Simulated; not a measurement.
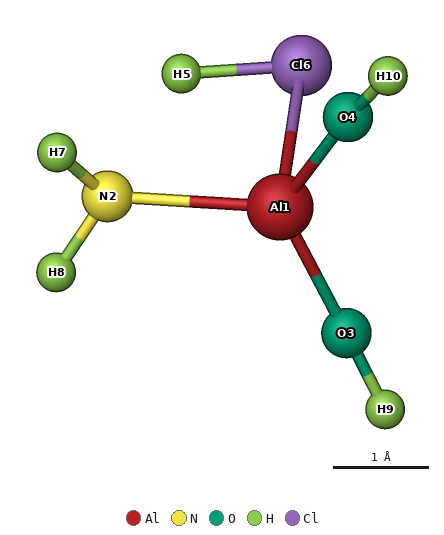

The input geometry (ball-and-stick view, seen at a tilt; atoms are numbered from 1 in the order of the input). Sticks mark near contacts. Bond lengths as drawn: Al–Cl 2.38 Å, Al–N 1.82 Å, Al–O 1.65 Å, Cl–H 1.27 Å, H–N 1.01 Å and H–O 0.94 Å.

**Geometry relaxation, with input and output: AlNH5ClO2**

The run: geometry relaxation of AlNH5ClO2. Method and program: RKS PBE0-D4/def2-SVP.

The input holds or restrains some coordinates. Figures and captions count atoms from 1; the log counts them from 0 in places.

The input
```yaml
crystal:
  periodic: [false, false, false]
  atoms:
    - {symbol: Al, position_ang: [-0.225900, -0.351900, -0.192900]}
    - {symbol: N, position_ang: [1.249700, 0.719700, -0.176300]}
    - {symbol: O, position_ang: [-0.068100, -1.825500, 0.533300]}
    - {symbol: O, position_ang: [-1.393200, 0.028700, -1.295900]}
    - {symbol: H, position_ang: [-0.019900, 1.441500, 1.472900]}
    - {symbol: Cl, position_ang: [-1.123900, 0.840300, 1.665700]}
    - {symbol: H, position_ang: [1.413700, 1.371400, -0.929800]}
    - {symbol: H, position_ang: [2.149100, 0.342800, 0.085100]}
    - {symbol: H, position_ang: [0.033000, -2.713400, 0.831000]}
    - {symbol: H, position_ang: [-2.014500, 0.146200, -1.993100]}
basis:
  gaussian: {orbitals: def2-SVP}
hamiltonian: {xc: pbe0, dispersion: d4}
relax: {f_tol: 0.04, max_steps: 150, escape_saddle: false, constraints: [{distance: [0, 5]}, {distance: [1, 4]}, {distance: [0, 1]}, {distance: [4, 5]}]}
```

Machine: 4 threads of Arm Neoverse V1, 23 GiB of memory available, shared host.

Run as:
```bash
dft run in.yaml --threads 4 --pin off --events-out ev --progress --plain --max-ram 9574MiB
```

The program's output
```
Functional definition: PBE0
  name "PBE0"
  cite "Adamo & Barone, J. Chem. Phys. 110, 6158 (1999) doi:10.1063/1.478522"
  cite "Perdew, Burke & Ernzerhof, Phys. Rev. Lett. 77, 3865 (1996) doi:10.1103/PhysRevLett.77.3865"
  parent pbe
  parameter a = 0.25
  parameter kappa = 0.804
  parameter beta = 0.06672455060314922
  exchange = (1 - a)*pbe_x(kappa = kappa, mu = beta*pi^2/3) + a*exact_x
  correlation = pbe_c(beta = beta)
1045 factors; integrals over basis functions are off by at most 3.3e-4 eV
mean field evaluation 1: about -24751.1254 eV, gradient 8.8e1 eV
mean field evaluation 2: about -24730.7928 eV, gradient 1.3e2 eV
mean field evaluation 4: about -24765.2187 eV, gradient 4.3e0 eV
mean field evaluation 8: about -24765.2800 eV, gradient 3.1e-2 eV
mean field evaluation 16: about -24765.2800 eV, gradient 6.3e-5 eV
mean field -24765.28003051 eV, -910.1072546116 hartree, gradient 6.3e-5 eV, S^2 0.000000; 0 other end points of the search recorded, 0 dependent functions left out
the calculation of the forces begins
reference -24765.28006025 eV, -910.1072557046 hartree; 29, 29 occupied and 74, 74 virtual orbitals, 1045 factors
relax step   1: F+E_penalty+E_count = -24765.46390225 eV  Δ(F+E_penalty+E_count) = +0.000e0 eV  max|allowed force component| = 6.062e-1 eV/Å  Δτ_max = 0.0000 Å  (25 SCF iters, accepted)
  distance Al 0 - Cl 5 held at 2.383724 Å   reaction = -7.5574e-1 eV/Å
  distance N 1 - H 4 held at 2.202894 Å   reaction = +3.0904e-1 eV/Å
  distance Al 0 - N 1 held at 1.823732 Å   reaction = +4.6060e-1 eV/Å
  distance H 4 - Cl 5 held at 1.271782 Å   reaction = -1.3505e0 eV/Å
these checks for a lower state are left out or cut short: starts, cluster_reference, orbital_swaps, neighbouring_geometries, increment
1045 factors; integrals over basis functions are off by at most 3.7e-4 eV
mean field -24765.29116815 eV, -910.1076639121 hartree, gradient 2.7e-5 eV, S^2 0.000000; 0 other end points of the search recorded, 0 dependent functions left out
[... from here on the field's lines of each further geometry are left out, up to the last ...]
relax step   2: F+E_penalty+E_count = -24765.47289597 eV  Δ(F+E_penalty+E_count) = -8.994e-3 eV  max|allowed force component| = 3.247e-1 eV/Å  Δτ_max = 0.1036 Å  (27 SCF iters, accepted)
relax step   3: F+E_penalty+E_count = -24765.49705491 eV  Δ(F+E_penalty+E_count) = -2.416e-2 eV  max|allowed force component| = 1.315e-1 eV/Å  Δτ_max = 0.0571 Å  (28 SCF iters, accepted)
relax step   4: F+E_penalty+E_count = -24765.49917420 eV  Δ(F+E_penalty+E_count) = -2.119e-3 eV  max|allowed force component| = 1.164e-1 eV/Å  Δτ_max = 0.0109 Å  (29 SCF iters, accepted)
relax step   5: F+E_penalty+E_count = -24765.52329871 eV  Δ(F+E_penalty+E_count) = -2.412e-2 eV  max|allowed force component| = 2.876e-1 eV/Å  Δτ_max = 0.1417 Å  (27 SCF iters, accepted)
relax step   6: F+E_penalty+E_count = -24765.62260097 eV  Δ(F+E_penalty+E_count) = -9.930e-2 eV  max|allowed force component| = 9.643e-1 eV/Å  Δτ_max = 0.2000 Å  (29 SCF iters, accepted)
relax step   7: F+E_penalty+E_count = -24765.69978001 eV  Δ(F+E_penalty+E_count) = -7.718e-2 eV  max|allowed force component| = 2.810e-1 eV/Å  Δτ_max = 0.2000 Å  (29 SCF iters, accepted)
relax step   8: F+E_penalty+E_count = -24765.71067276 eV  Δ(F+E_penalty+E_count) = -1.089e-2 eV  max|allowed force component| = 2.675e-1 eV/Å  Δτ_max = 0.1604 Å  (28 SCF iters, accepted)
the calculation of the forces begins
reference -24765.53540818 eV, -910.1166395678 hartree; 29, 29 occupied and 74, 74 virtual orbitals, 1045 factors
relax step   9: F+E_penalty+E_count = -24765.71675847 eV  Δ(F+E_penalty+E_count) = -6.086e-3 eV  max|allowed force component| = 2.383e-2 eV/Å  Δτ_max = 0.0967 Å  (29 SCF iters, accepted)
```

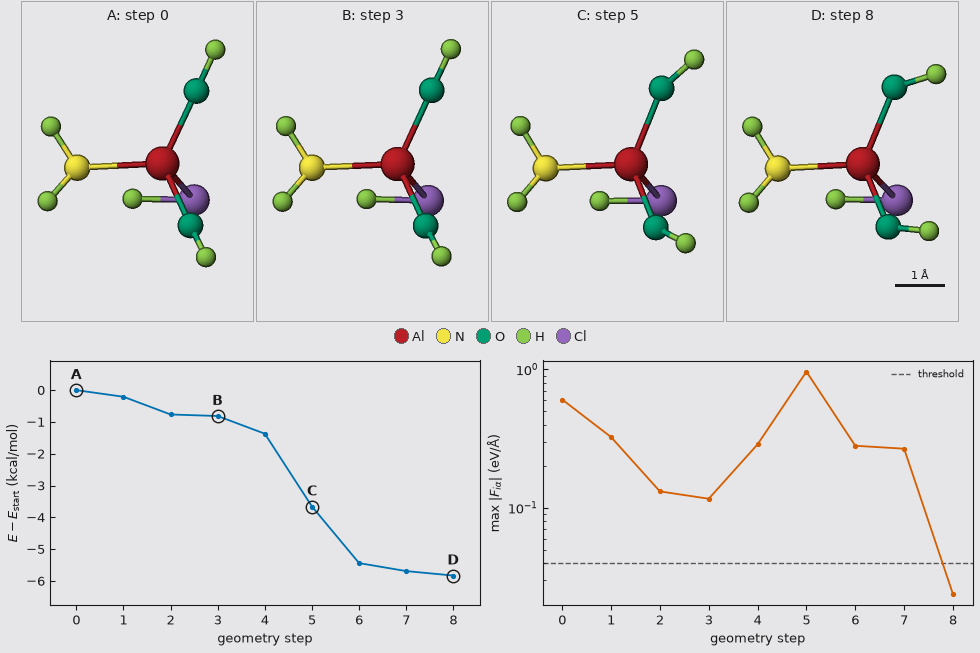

Frames of the restrained relaxation (ball-and-stick view, seen at a tilt) above the curves, on which the letters mark them (the first geometry is step 0 here and step 1 in the log).

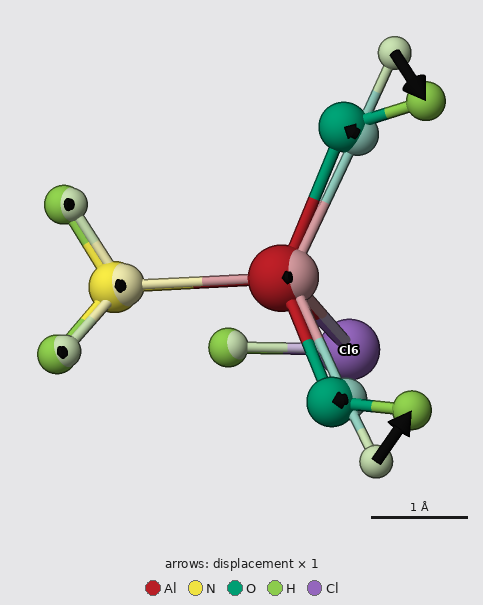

Start (faint) and end (solid) with the displacements as black arrows, at true length (ball-and-stick view, seen at a tilt). The two geometries are laid on each other by the best rigid fit. The largest moves after the best rigid fit, 0.66 Å, are those of H9 and H10. Largest moves by element: H 0.66 Å, O 0.17 Å, N 0.11 Å, Al 0.10 Å, Cl 0.05 Å. Distances before and after: Al1–O3 1.650 → 1.711 Å, O3–H9 0.942 → 0.956 Å, N2–H7 1.010 → 1.016 Å. Among the angles that change: Al1–O3–H9 172.3° → 127.5°, O3–Al1–Cl6 98.0° → 101.1°. Over 8 geometry steps the energy falls by 5.83 kcal/mol. Largest force component: 0.61 eV/Å at the start, 0.024 eV/Å at the end. (Atoms are counted from 1 in the order of the input.)

```
  distance Al 0 - Cl 5 held at 2.383724 Å   reaction = -9.5474e-1 eV/Å
  distance N 1 - H 4 held at 2.202894 Å   reaction = +3.8458e-1 eV/Å
  distance Al 0 - N 1 held at 1.823732 Å   reaction = +1.8465e-1 eV/Å
  distance H 4 - Cl 5 held at 1.271782 Å   reaction = -1.3902e0 eV/Å
1045 factors; integrals over basis functions are off by at most 3.4e-4 eV
mean field -24765.53537868 eV, -910.1166384835 hartree, gradient 7.1e-6 eV, S^2 0.000000; 1 other end points of the search recorded, 0 dependent functions left out
the calculation of the forces begins
reference -24765.53540818 eV, -910.1166395678 hartree; 29, 29 occupied and 74, 74 virtual orbitals, 1045 factors
Total energy: -24765.71678798 eV, -910.1233051525 hartree
Atom 0 at    -0.147851    -0.282794    -0.177941 Å, force     0.524754    -0.357650    -0.739576 eV/Å
Atom 1 at     1.314909     0.805601    -0.136420 Å, force    -0.385164     0.002868     0.280338 eV/Å
Atom 2 at     0.098295    -1.838011     0.491380 Å, force    -0.005480    -0.017722     0.004337 eV/Å
Atom 3 at    -1.275529     0.084654    -1.411009 Å, force    -0.020741    -0.005316    -0.012397 eV/Å
Atom 4 at    -0.001208     1.478614     1.496868 Å, force     1.436744     0.554983    -0.479585 eV/Å
Atom 5 at    -1.102560     0.868958     1.677897 Å, force    -1.581808    -0.202807     0.940470 eV/Å
Atom 6 at     1.461987     1.460097    -0.899215 Å, force     0.000202    -0.004986     0.005830 eV/Å
Atom 7 at     2.212198     0.414650     0.135265 Å, force    -0.006264     0.002279    -0.002616 eV/Å
Atom 8 at    -0.504199    -2.580442     0.477402 Å, force     0.013930     0.017630    -0.003585 eV/Å
Atom 9 at    -2.056041    -0.411527    -1.654227 Å, force     0.023825     0.010721     0.006784 eV/Å
Dipole moment:    -0.207609     0.043268     0.192170 e Å
```

Trajectory as extended XYZ (Å, eV, eV/Å), 9 frames, from step=1 to step=9
```
10
Properties=species:S:1:pos:R:3:forces:R:3 step=1 energy=-24765.46390
Al   -0.2259   -0.3519   -0.1929    0.7902   0.2103  -0.3617
N     1.2497    0.7197   -0.1763   -0.3257   0.0242   0.2574
O    -0.0681   -1.8255    0.5333    0.1339  -0.6062   0.2686
O    -1.3932    0.0287   -1.2959   -0.3905   0.1692  -0.4662
H    -0.0199    1.4415    1.4729    1.3447   0.4901  -0.4783
Cl   -1.1239    0.8403    1.6657   -1.5323  -0.0955   1.0148
H     1.4137    1.3714   -0.9298   -0.0744   0.2202  -0.2330
H     2.1491    0.3428    0.0851    0.2168  -0.1849   0.1677
H     0.0330   -2.7134    0.8310   -0.0309  -0.1653  -0.0196
H    -2.0145    0.1462   -1.9931   -0.1318  -0.0621  -0.1497
10
Properties=species:S:1:pos:R:3:forces:R:3 step=2 energy=-24765.47290
Al   -0.2674   -0.3038   -0.1147    0.6870  -0.4467  -0.9557
N     1.2436    0.7155   -0.1770   -0.1954   0.2276   0.3749
O    -0.0592   -1.8260    0.5284    0.0383  -0.3006   0.3171
O    -1.3854    0.0295   -1.3035   -0.3247   0.2165  -0.1870
H    -0.0191    1.4401    1.4763    1.5463   0.5667  -0.5455
Cl   -1.1418    0.9058    1.7439   -1.5165  -0.2336   0.8589
H     1.3993    1.3505   -0.9548   -0.1106   0.0178   0.0267
H     2.1422    0.3118    0.0716   -0.0681  -0.0402   0.0815
H     0.0618   -2.7328    0.7693   -0.0846   0.0780  -0.0642
H    -1.9740    0.1091   -2.0398    0.0284  -0.0855   0.0935
10
Properties=species:S:1:pos:R:3:forces:R:3 step=3 energy=-24765.49705
Al   -0.2437   -0.3304   -0.1580    0.4624  -0.3928  -0.7341
N     1.2456    0.7221   -0.1706   -0.1213   0.1509   0.2359
O    -0.0648   -1.8441    0.5293    0.0547  -0.0658   0.1315
O    -1.3995    0.0239   -1.3132   -0.0766   0.1259  -0.0533
H    -0.0023    1.4671    1.4848    1.4036   0.4899  -0.5216
Cl   -1.1114    0.8836    1.7009   -1.5451  -0.1850   0.9346
H     1.4030    1.3759   -0.9325   -0.0758  -0.0107   0.0077
H     2.1471    0.3351    0.0944   -0.0534  -0.0394   0.0377
H     0.0366   -2.7460    0.7939   -0.0661   0.0240  -0.0778
H    -2.0106    0.1126   -2.0291    0.0175  -0.0969   0.0394
10
Properties=species:S:1:pos:R:3:forces:R:3 step=4 energy=-24765.49917
Al   -0.2361   -0.3287   -0.1625    0.3849  -0.4413  -0.7270
N     1.2520    0.7256   -0.1727   -0.1597   0.1202   0.2398
O    -0.0649   -1.8421    0.5324    0.0683   0.0092   0.0910
O    -1.4002    0.0264   -1.3121   -0.0049   0.1164  -0.0127
H    -0.0048    1.4568    1.4821    1.4034   0.5035  -0.5064
Cl   -1.1162    0.8769    1.6961   -1.5300  -0.1738   0.9299
H     1.4077    1.3804   -0.9341   -0.0617  -0.0108   0.0121
H     2.1526    0.3388    0.0952   -0.0481  -0.0289   0.0280
H     0.0274   -2.7443    0.7983   -0.0611   0.0029  -0.0764
H    -2.0175    0.1100   -2.0228    0.0088  -0.0973   0.0218
10
Properties=species:S:1:pos:R:3:forces:R:3 step=5 energy=-24765.52330
Al   -0.2029   -0.3040   -0.1612    0.1947  -0.6093  -0.7419
N     1.2830    0.7533   -0.1655   -0.5810  -0.0408   0.3811
O    -0.0493   -1.8274    0.5259    0.2219  -0.2222   0.2171
O    -1.3775    0.0353   -1.3109   -0.1472   0.2616  -0.2876
H     0.0056    1.4721    1.4789    1.4011   0.5297  -0.4829
Cl   -1.1014    0.8858    1.6987   -1.5020  -0.1721   0.9212
H     1.4133    1.4101   -0.9260    0.1448   0.0229  -0.0422
H     2.1689    0.3524    0.1199    0.1147   0.0586  -0.0733
H    -0.0886   -2.7570    0.7200   -0.0753   0.2802  -0.1518
H    -2.0511   -0.0207   -1.9800    0.2283  -0.1086   0.2603
10
Properties=species:S:1:pos:R:3:forces:R:3 step=6 energy=-24765.62260
Al   -0.2125   -0.2957   -0.1514    0.5284  -0.2543  -0.6657
N     1.2638    0.7750   -0.1397   -0.2000   0.0670   0.2263
O     0.0334   -1.8074    0.5489   -0.0258  -0.9643   0.2553
O    -1.3269    0.1050   -1.3503   -0.7292  -0.0241  -0.6970
H     0.0302    1.4989    1.5358    1.3900   0.4805  -0.5190
Cl   -1.0871    0.9157    1.7060   -1.5861  -0.1854   0.9301
H     1.4143    1.3918   -0.9333   -0.0223   0.0172   0.0271
H     2.1561    0.3595    0.1110    0.0097  -0.0106   0.0186
H    -0.2284   -2.7337    0.5875    0.0628   0.7715  -0.1296
H    -2.0428   -0.2095   -1.9144    0.5724   0.1025   0.5539
10
Properties=species:S:1:pos:R:3:forces:R:3 step=7 energy=-24765.69978
Al   -0.1856   -0.2840   -0.1550    0.4974  -0.3676  -0.7433
N     1.2947    0.7812   -0.1468   -0.3039   0.0746   0.2854
O     0.0611   -1.8183    0.5441   -0.0494  -0.2707   0.0243
O    -1.3169    0.1154   -1.3667   -0.1944  -0.0740  -0.1705
H     0.0201    1.4953    1.5019    1.4280   0.5231  -0.5044
Cl   -1.0880    0.9047    1.7038   -1.5606  -0.1907   0.9347
H     1.4442    1.4378   -0.9079   -0.0306  -0.0283   0.0191
H     2.1927    0.3920    0.1260   -0.0391  -0.0126   0.0004
H    -0.3859   -2.6640    0.4859    0.0468   0.2810  -0.0307
H    -2.0362   -0.3603   -1.7854    0.2060   0.0653   0.1850
10
Properties=species:S:1:pos:R:3:forces:R:3 step=8 energy=-24765.71067
Al   -0.1445   -0.2984   -0.1948    0.5889  -0.3268  -0.7627
N     1.3107    0.7995   -0.1397   -0.4551  -0.0199   0.3123
O     0.1275   -1.8524    0.4621    0.1931   0.2331   0.0056
O    -1.2484    0.0723   -1.4458    0.2470   0.1574   0.0766
H    -0.0167    1.4608    1.4892    1.4566   0.5554  -0.4942
Cl   -1.1147    0.8421    1.6600   -1.6294  -0.2243   0.9522
H     1.4544    1.4578   -0.8984    0.0322   0.0201  -0.0278
H     2.2066    0.4118    0.1372    0.0440   0.0000  -0.0081
H    -0.4844   -2.5711    0.5694   -0.2097  -0.2388   0.0099
H    -2.0905   -0.3225   -1.6392   -0.2675  -0.1562  -0.0637
10
Properties=species:S:1:pos:R:3:forces:R:3 step=9 energy=-24765.71676
Al   -0.1479   -0.2828   -0.1779    0.5248  -0.3577  -0.7396
N     1.3149    0.8056   -0.1364   -0.3852   0.0029   0.2803
O     0.0983   -1.8380    0.4914   -0.0055  -0.0177   0.0043
O    -1.2755    0.0847   -1.4110   -0.0207  -0.0053  -0.0124
H    -0.0012    1.4786    1.4969    1.4367   0.5550  -0.4796
Cl   -1.1026    0.8690    1.6779   -1.5818  -0.2028   0.9405
H     1.4620    1.4601   -0.8992    0.0002  -0.0050   0.0058
H     2.2122    0.4147    0.1353   -0.0063   0.0023  -0.0026
H    -0.5042   -2.5804    0.4774    0.0139   0.0176  -0.0036
H    -2.0560   -0.4115   -1.6542    0.0238   0.0107   0.0068
```

Key numbers

- outcome: converged under the restraints of the input
- total energy: −24765.7168 eV
- mean-field energy: −24765.5354 eV
- dispersion energy: −0.1814 eV
- SCF solution under orbital rotations: stable
- largest force (length of the vector) at the end, held atoms and coordinates included: 1.851 eV/Å
- dipole moment: 1.37 D
- wall time: 18 s (CPU time 61 s)
- peak memory: 0.23 GiB
